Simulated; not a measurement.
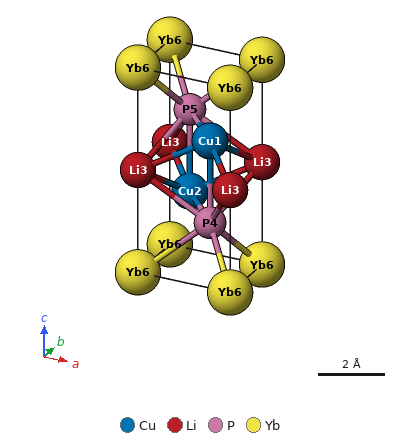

Fig. 1: The structure (ball-and-stick view of the cell of the calculation, seen slightly off an axis; atoms are numbered from 1 in the order of the input). An atom can appear more than once, as a periodic image.

## Run report: LiYbCu₂P₂, single-point calculation (part 1 of 2)

The run: single-point calculation of LiYbCu₂P₂ (6 atoms in the cell). Method and program: DFT PBEsol, scalar-relativistic, plane waves, PAW, spin-polarised.

The structure derives from a Materials Project entry. It belongs to a series of runs on one base structure; here: started with a moment on Ce or Yb. Figures and captions count atoms from 1; the log counts them from 0 in places.

## Input file
```yaml
crystal:
  lattice:
    - [3.9277907368, -2.8e-09, 0.0]
    - [-1.9638953659, 3.4015665602, 0.0]
    - [0.0, 0.0, 6.4007947944]
  atoms:
    - { symbol: Cu, position: [0.6666666667, 0.3333333333, 0.6620217031] }
    - { symbol: Cu, position: [0.3333333333, 0.6666666667, 0.3379782969] }
    - { symbol: Li, position: [0.0, 0.0, 0.5] }
    - { symbol: P, position: [0.6666666667, 0.3333333333, 0.2624298022] }
    - { symbol: P, position: [0.3333333333, 0.6666666667, 0.7375701978] }
    - { symbol: Yb, position: [0.0, 0.0, 0.0], spin: 1.0 }
basis:
  ecutwfc: 420
kpoints:
  mp_grid: { grid: [6, 6, 4] }
hamiltonian:
  xc: pbesol
scf:
  occupations: { method: gaussian, width: 0.1 }
  lower_state_search: "off"
output:
  forces: true
  stress: true
  eigenvalues: true
  populations: true
  hubbard: { sites: [{ species: Yb, l: f }] }
magnetization:
  spin_polarized: true
```

Launch command:
```bash
dft run input.yaml --threads 8 --pin off --max-ram 14336MiB --backend cpu --events-out ev --progress --plain --runs-dir out
```

## The program's output
```
Yb: projections on atomic orbitals take those of the free atom [Kr 4d10] 4f14 5s2 5p6 5d0 6s2, of charge +0.00 (hamiltonian.pseudopotentials.projection_atoms); the dataset's partial waves leave at most 1.5e-4 of an orbital's norm unspanned inside its sphere
Engine: dft, aarch64-unknown-linux-gnu
Pseudopotentials: kind: paw
Pseudopotential: Cu, paw, valence charge 19, recommended cutoff 420 eV (normal), Cu.paw
Pseudopotential: Li, paw, valence charge 3, recommended cutoff 420 eV (normal), Li.paw
Pseudopotential: P, paw, valence charge 5, recommended cutoff 420 eV (normal), P.paw
Pseudopotential: Yb, paw, valence charge 24, recommended cutoff 420 eV (normal), Yb.paw
Functional definition: PBEsol
  exchange = pbesol_x
  correlation = pbesol_c
Crystal: 6 atoms, lattice volume = 85.519 Å³
Basis set: ecut = 420 eV, 1713 PW (Γ), exchange–correlation on 54×54×90 points (8 copies of the dense FFT grid, shifted against one another)
Bands: 46, of which v1, the nominal top of the filled ones, is band 38 counted from 1 (37 counted from 0)
Symmetry: 12 space group operations
Space group: P-3m1 (ITA 164), of the structure as read, at distance tolerance 4.4e-5 Å
Magnetic group: BNS 164.85 (UNI 1315), of the structure as read, at distance tolerance 4.4e-5 Å
k-points: 24 of 144
Non-local potential: Cu, projectors of the file, l = 0: 3, l = 1: 2, l = 2: 3, l = 3: 1
Non-local potential: Li, projectors of the file, l = 0: 3, l = 1: 2, l = 2: 1
Non-local potential: P, projectors of the file, l = 0: 2, l = 1: 2, l = 2: 2
Non-local potential: Yb, projectors of the file, l = 0: 3, l = 1: 2, l = 2: 2, l = 3: 3
PAW form: soft (Blöchl's): semilocal exchange-correlation on the pseudo side does not see the compensation charge
PAW frozen core: Cu, regenerated for the run's functional, and the local potential with it (the file was generated under x = pbe(κ = 0.804, μ = 0.2195149727645171), c = pbe(β = 0.06672455060314922))
PAW frozen core: P, regenerated for the run's functional, and the local potential with it (the file was generated under x = pbe(κ = 0.804, μ = 0.2195149727645171), c = pbe(β = 0.06672455060314922))
PAW frozen core: Yb, regenerated for the run's functional, and the local potential with it (the file was generated under x = pbe(κ = 0.804, μ = 0.2195149727645171), c = pbe(β = 0.06672455060314922))
PAW one-centre angular grid: Cu, 590 points (default); XC on 64 Gauss nodes
PAW one-centre angular grid: Li, 110 points (default); XC on 64 Gauss nodes
PAW one-centre angular grid: P, 110 points (default); XC on 64 Gauss nodes
PAW one-centre angular grid: Yb, 590 points (default); XC on 64 Gauss nodes
Initial density: superposition of atomic densities (chi_scale 0.1, normalization cell, long waves kept (reshape's long-wave potential 0.04 eV rms))
Starting moments: Σ|m| = 1 μB on 1 of 6 sites
Initial wavefunctions: pseudopotential atomic-orbital guess
Functional: x = pbesol(κ = 0.804, μ = 0.12345679012345678), c = pbesol(β = 0.046)
```

Cost: the PBEsol single point behind this (6 atoms in its input) took 5.7 s (wall time) on 8 threads of Arm Neoverse V1, with a peak memory of 0.64 GiB. The host was shared, and the program was a development build.
